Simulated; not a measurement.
# C₂H₃ClSSi: single points with varied inputs

Aim: run C₂H₃ClSSi under a spread of inputs, and see what each costs and gives.

The runs use an electronic-structure code, Gaussian basis; the settings change from run to run.

### 1 The relaxed structure

An earlier PBE0-D4 in a triple-zeta def2 set relaxation fixed the geometry.

SMILES `Cl[SiH2]C1=CS1`, 8 atoms, charge 0, spin multiplicity 1.

Atoms are counted from 1 here; the program's logs count them from 0.

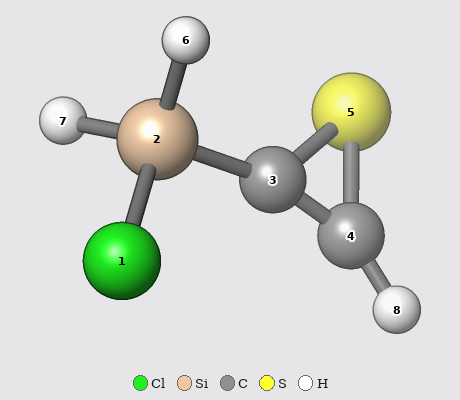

The structure; chlorine green, silicon light orange, carbon grey, sulfur yellow, hydrogen white; atoms are numbered from 1 in the order of the file.

### 2 B2GP-PLYP/aug-cc-pVDZ

Set apart from the defaults: coordinates scaled by 0.96.

File in.yaml:

```yaml
crystal:
  periodic: [false, false, false]
  atoms:
    - {symbol: Cl, position_ang: [-2.284768, 0.863012, 0.684657]}
    - {symbol: Si, position_ang: [-0.435632, 1.119815, 0.067462]}
    - {symbol: C, position_ang: [0.337033, -0.443245, -0.085096]}
    - {symbol: C, position_ang: [0.517263, -1.659205, -0.067039]}
    - {symbol: S, position_ang: [2.003995, -0.986029, -0.592555]}
    - {symbol: H, position_ang: [0.273585, 1.894589, 1.022068]}
    - {symbol: H, position_ang: [-0.449308, 1.754356, -1.202070]}
    - {symbol: H, position_ang: [0.126153, -2.597916, 0.119194]}
basis:
  gaussian: {orbitals: aug-cc-pVDZ}
hamiltonian: {xc: {name: B2GP-PLYP}}
output: {forces: true}
```

Run with:

```console
dft run in.yaml --threads 2 --pin off --events-out ev --progress --plain --max-ram 4352MiB
```

Standard output, cut to the lines that bear on the results:

```text
Functional definition: B2GP-PLYP
  name "B2GP-PLYP"
  cite "Karton, Tarnopolsky, Lamère, Schatz & Martin, J. Phys. Chem. A 112, 12868 (2008) doi:10.1021/jp801805p"
  cite "Becke, Phys. Rev. A 38, 3098 (1988) doi:10.1103/PhysRevA.38.3098"
  cite "Lee, Yang & Parr, Phys. Rev. B 37, 785 (1988) doi:10.1103/PhysRevB.37.785"
[...]
1555 factors; integrals over basis functions are off by at most 8.3e-4 eV
[...]
mean field -33332.08076429 eV, -1224.9313747917 hartree, gradient 6.0e-6 eV, S^2 0.000000; 0 other end points of the search recorded, 0 dependent functions left out
17 core orbitals not correlated: weight in the atoms' cores, before any rotation towards them, 1.000 or more for the frozen orbitals, at most 0.000 for the correlated occupied ones
reference -33332.08092525 eV, -1224.9313807070 hartree; 14, 14 occupied and 123, 123 virtual orbitals, 1555 factors
second order -20.39509607 eV of doubles, -0.00000000 eV of singles
[...]
Total energy: -33339.42315983 eV, -1225.2012028513 hartree
Atom 0 at    -2.284768     0.863012     0.684657 Å, force    -2.767212    -0.333164     0.920390 eV/Å
Atom 1 at    -0.435632     1.119815     0.067462 Å, force     0.837051     1.172480    -0.345981 eV/Å
Atom 2 at     0.337033    -0.443245    -0.085096 Å, force    -1.234214     3.768641     0.163545 eV/Å
Atom 3 at     0.517263    -1.659205    -0.067039 Å, force    -0.435437    -4.558445     0.428739 eV/Å
Atom 4 at     2.003995    -0.986029    -0.592555 Å, force     3.652552     0.401220    -1.212152 eV/Å
Atom 5 at     0.273585     1.894589     1.022068 Å, force     0.713186     0.782741     0.899498 eV/Å
Atom 6 at    -0.449308     1.754356    -1.202070 Å, force     0.021561     0.648515    -1.228521 eV/Å
Atom 7 at     0.126153    -2.597916     0.119194 Å, force    -0.787487    -1.881988     0.374482 eV/Å
Dipole moment:    -0.182055    -0.097868     0.065303 e Å
```

Wall time 19 s (2 threads of Arm Neoverse V1, shared host); peak memory 0.57 GiB.

Largest force 4.599 eV/Å, dipole 1.04 D.

### 3 CAM-B3LYP/def2-SVPD

This run has charge -1, multiplicity 2, density fitting with cc-pVTZ-jkfit, a grid of angular degree 23.

File in.yaml:

```yaml
crystal:
  periodic: [false, false, false]
  atoms:
    - {symbol: Cl, position_ang: [-2.379967, 0.898971, 0.713185]}
    - {symbol: Si, position_ang: [-0.453784, 1.166474, 0.070273]}
    - {symbol: C, position_ang: [0.351076, -0.461714, -0.088641]}
    - {symbol: C, position_ang: [0.538815, -1.728339, -0.069832]}
    - {symbol: S, position_ang: [2.087494, -1.027114, -0.617245]}
    - {symbol: H, position_ang: [0.284985, 1.973530, 1.064655]}
    - {symbol: H, position_ang: [-0.468029, 1.827454, -1.252156]}
    - {symbol: H, position_ang: [0.131409, -2.706162, 0.124161]}
basis:
  gaussian: {orbitals: def2-SVPD, fitting: {mean_field: cc-pVTZ-jkfit}, final_grid: {core_spheres: 8, valence_spheres: 7, degree: 23}}
total_charge: -1
magnetization: {spin_polarized: true, initial_magnetization: 1}
hamiltonian: {xc: {name: CAM-B3LYP}}
output: {forces: true}
```

The command is unchanged.

Standard output, cut to the lines that bear on the results:

```text
Functional definition: CAM-B3LYP
  name "CAM-B3LYP"
  cite "Yanai, Tew & Handy, Chem. Phys. Lett. 393, 51 (2004) doi:10.1016/j.cplett.2004.06.011"
  cite "Iikura, Tsuneda, Yanai & Hirao, J. Chem. Phys. 115, 3540 (2001) doi:10.1063/1.1383587"
  cite "Becke, Phys. Rev. A 38, 3098 (1988) doi:10.1103/PhysRevA.38.3098"
  cite "Lee, Yang & Parr, Phys. Rev. B 37, 785 (1988) doi:10.1103/PhysRevB.37.785"
  cite "Vosko, Wilk & Nusair, Can. J. Phys. 58, 1200 (1980) doi:10.1139/p80-159"
[...]
  # Exact exchange under (alpha + beta erf(omega r))/r, Becke's under what is left of 1/r.
[...]
611 factors; integrals over basis functions are off by at most 2.8e-1 eV
611 factors; integrals over basis functions are off by at most 2.6e-3 eV
[...]
mean field -33345.38282297 eV, -1225.4202164319 hartree, gradient 7.7e-6 eV, S^2 0.754863; 4 other end points of the search recorded, 0 dependent functions left out
[...]
reference -33345.38297420 eV, -1225.4202219895 hartree; 32, 31 occupied and 110, 111 virtual orbitals, 611 factors
Total energy: -33345.38297420 eV, -1225.4202219895 hartree
Atom 0 at    -2.379967     0.898971     0.713185 Å, force    -1.211888     0.054910     0.390324 eV/Å
Atom 1 at    -0.453784     1.166474     0.070273 Å, force     2.568771    -2.410760    -0.682695 eV/Å
Atom 2 at     0.351076    -0.461714    -0.088641 Å, force    -1.459311     5.763071     0.111239 eV/Å
Atom 3 at     0.538815    -1.728339    -0.069832 Å, force     0.031640    -5.151102     0.314076 eV/Å
Atom 4 at     2.087494    -1.027114    -0.617245 Å, force     0.386658     0.373255    -0.149064 eV/Å
Atom 5 at     0.284985     1.973530     1.064655 Å, force    -0.182313     0.786640     0.186976 eV/Å
Atom 6 at    -0.468029     1.827454    -1.252156 Å, force    -0.286495     0.766515    -0.132689 eV/Å
Atom 7 at     0.131409    -2.706162     0.124161 Å, force     0.152939    -0.182528    -0.038168 eV/Å
Dipole moment:    -0.713257     0.425929     0.204935 e Å
```

It took 13 s on 2 threads of Arm Neoverse V1, shared host; peak memory 0.51 GiB.

Largest force 5.946 eV/Å, ⟨S²⟩ 0.755.

### 4 SVWN5/cc-pVTZ-DK

This run has multiplicity 3, restricted open-shell orbitals, high accuracy.

in.yaml: that of step 3 with these lines changed.

```diff
@@ -12,6 +12,6 @@
 basis:
-  gaussian: {orbitals: def2-SVPD, fitting: {mean_field: cc-pVTZ-jkfit}, final_grid: {core_spheres: 8, valence_spheres: 7, degree: 23}}
-total_charge: -1
-magnetization: {spin_polarized: true, initial_magnetization: 1}
-hamiltonian: {xc: {name: CAM-B3LYP}}
+  gaussian: {orbitals: cc-pVTZ-DK}
+magnetization: {spin_polarized: false, initial_magnetization: 2}
+hamiltonian: {xc: {name: SVWN5}}
+accuracy: high
 output: {forces: true}
```

Launched as before.

Standard output, cut to the lines that bear on the results:

```text
Functional definition: SVWN5
  name "SVWN5"
  cite "Dirac, Proc. Camb. Phil. Soc. 26, 376 (1930) doi:10.1017/S0305004100016108"
  cite "Slater, Phys. Rev. 81, 385 (1951) doi:10.1103/PhysRev.81.385"
  cite "Vosko, Wilk & Nusair, Can. J. Phys. 58, 1200 (1980) doi:10.1139/p80-159"
[...]
3493 factors; integrals over basis functions are off by at most 7.6e-9 eV
[...]
mean field -33312.98637171 eV, -1224.2296688073 hartree, gradient 6.3e-8 eV, S^2 2.000000; 8 other end points of the search recorded, 0 dependent functions left out
[...]
reference -33312.98637517 eV, -1224.2296689342 hartree; 32, 30 occupied and 172, 174 virtual orbitals, 3493 factors
Total energy: -33312.98637517 eV, -1224.2296689342 hartree
Relativity: scalar
Atom 0 at    -2.379967     0.898971     0.713185 Å, force    -0.048463    -0.074731     0.020170 eV/Å
Atom 1 at    -0.453784     1.166474     0.070273 Å, force     0.649855    -0.886384    -0.154684 eV/Å
Atom 2 at     0.351076    -0.461714    -0.088641 Å, force     0.150629     6.910793    -0.483929 eV/Å
Atom 3 at     0.538815    -1.728339    -0.069832 Å, force     1.859378    -6.639642    -0.187895 eV/Å
Atom 4 at     2.087494    -1.027114    -0.617245 Å, force    -2.752937     0.132584     0.886862 eV/Å
Atom 5 at     0.284985     1.973530     1.064655 Å, force     0.045227     0.410825     0.213747 eV/Å
Atom 6 at    -0.468029     1.827454    -1.252156 Å, force    -0.104673     0.381889    -0.244731 eV/Å
Atom 7 at     0.131409    -2.706162     0.124161 Å, force     0.200984    -0.235333    -0.049541 eV/Å
Dipole moment:     0.310973    -0.167643    -0.090536 e Å
```

Wall time 48 s (2 threads of Arm Neoverse V1, shared host); peak memory 1.2 GiB.

Largest force 6.929 eV/Å, dipole 1.75 D.

### 5 SVWN5/def2-SVPD

This run has unrestricted orbitals.

in.yaml: that of step 4 with these lines changed.

```diff
@@ -12,6 +12,4 @@
 basis:
-  gaussian: {orbitals: cc-pVTZ-DK}
-magnetization: {spin_polarized: false, initial_magnetization: 2}
+  gaussian: {orbitals: def2-SVPD}
+magnetization: {spin_polarized: true, initial_magnetization: 0}
 hamiltonian: {xc: {name: SVWN5}}
-accuracy: high
-output: {forces: true}
```

Launched as before.

Standard output:

```text
Functional definition: SVWN5
  name "SVWN5"
  cite "Dirac, Proc. Camb. Phil. Soc. 26, 376 (1930) doi:10.1017/S0305004100016108"
  cite "Slater, Phys. Rev. 81, 385 (1951) doi:10.1103/PhysRev.81.385"
  cite "Vosko, Wilk & Nusair, Can. J. Phys. 58, 1200 (1980) doi:10.1139/p80-159"
  exchange = slater_x
  correlation = vwn5_c
1304 factors; their error is unknown
mean field evaluation 1: about -33210.9403 eV, gradient 3.7e1 eV
mean field evaluation 2: about -33189.2994 eV, gradient 6.9e1 eV
mean field evaluation 4: about -33217.3644 eV, gradient 1.0e1 eV
mean field evaluation 8: about -33217.9497 eV, gradient 1.4e-1 eV
mean field evaluation 16: about -33217.9085 eV, gradient 2.8e-4 eV
mean field -33217.90847816 eV, -1220.7356206655 hartree, gradient 3.6e-5 eV, S^2 0.000000; 0 other end points of the search recorded, 0 dependent functions left out
reference -33217.90853409 eV, -1220.7356227206 hartree; 31, 31 occupied and 111, 111 virtual orbitals, 1304 factors
Total energy: -33217.90853409 eV, -1220.7356227206 hartree
```

Wall time 2.2 s (2 threads of Arm Neoverse V1, shared host).

⟨S²⟩ 0.000.

### 6 B3LYP/def2-TZVP

Set apart from the defaults: multiplicity 3, restricted open-shell orbitals, a point charge of 0.50 e beside it, D4 dispersion, the search for lower states set to light.

in.yaml: that of step 5 with these lines changed.

```diff
@@ -12,4 +12,6 @@
 basis:
-  gaussian: {orbitals: def2-SVPD}
-magnetization: {spin_polarized: true, initial_magnetization: 0}
-hamiltonian: {xc: {name: SVWN5}}
+  gaussian: {orbitals: def2-TZVP, point_charges: [{charge: 0.50, position_ang: [6.103, 0.538, -0.145]}]}
+magnetization: {spin_polarized: false, initial_magnetization: 2}
+hamiltonian: {xc: {name: B3LYP}, dispersion: d4}
+scf: {lower_state_search: light}
+output: {forces: true}
```

Launched as before.

Standard output, cut to the lines that bear on the results:

```text
Functional definition: B3LYP
  name "B3LYP"
  cite "Stephens, Devlin, Chabalowski & Frisch, J. Phys. Chem. 98, 11623 (1994) doi:10.1021/j100096a001"
  cite "Becke, Phys. Rev. A 38, 3098 (1988) doi:10.1103/PhysRevA.38.3098"
  cite "Lee, Yang & Parr, Phys. Rev. B 37, 785 (1988) doi:10.1103/PhysRevB.37.785"
  cite "Vosko, Wilk & Nusair, Can. J. Phys. 58, 1200 (1980) doi:10.1139/p80-159"
[...]
1287 factors; their error is unknown
[...]
mean field -33358.08117149 eV, -1225.8868721328 hartree, gradient 1.2e-5 eV, S^2 2.000000; 5 other end points of the search recorded, 0 dependent functions left out
[...]
reference -33358.08144817 eV, -1225.8868823004 hartree; 32, 30 occupied and 159, 161 virtual orbitals, 1287 factors
Total energy: -33358.47205325 eV, -1225.9012367724 hartree
Atom 0 at    -2.379967     0.898971     0.713185 Å, force    -0.074328    -0.099948     0.037006 eV/Å
Atom 1 at    -0.453784     1.166474     0.070273 Å, force     0.605580    -0.285716    -0.211357 eV/Å
Atom 2 at     0.351076    -0.461714    -0.088641 Å, force     0.044994     7.081451    -0.446513 eV/Å
Atom 3 at     0.538815    -1.728339    -0.069832 Å, force     1.617757    -7.284143    -0.065212 eV/Å
Atom 4 at     2.087494    -1.027114    -0.617245 Å, force    -2.454456     0.065862     0.769441 eV/Å
Atom 5 at     0.284985     1.973530     1.064655 Å, force    -0.076972     0.199353    -0.035241 eV/Å
Atom 6 at    -0.468029     1.827454    -1.252156 Å, force    -0.048096     0.198786     0.071366 eV/Å
Atom 7 at     0.131409    -2.706162     0.124161 Å, force     0.383968     0.121127    -0.127915 eV/Å
Dipole moment:     0.077360    -0.145977    -0.056326 e Å
```

Wall time 35 s (2 threads of Arm Neoverse V1, shared host); peak memory 0.89 GiB.

Largest force 7.462 eV/Å, dipole 0.84 D.

[end of part 1 of 2]
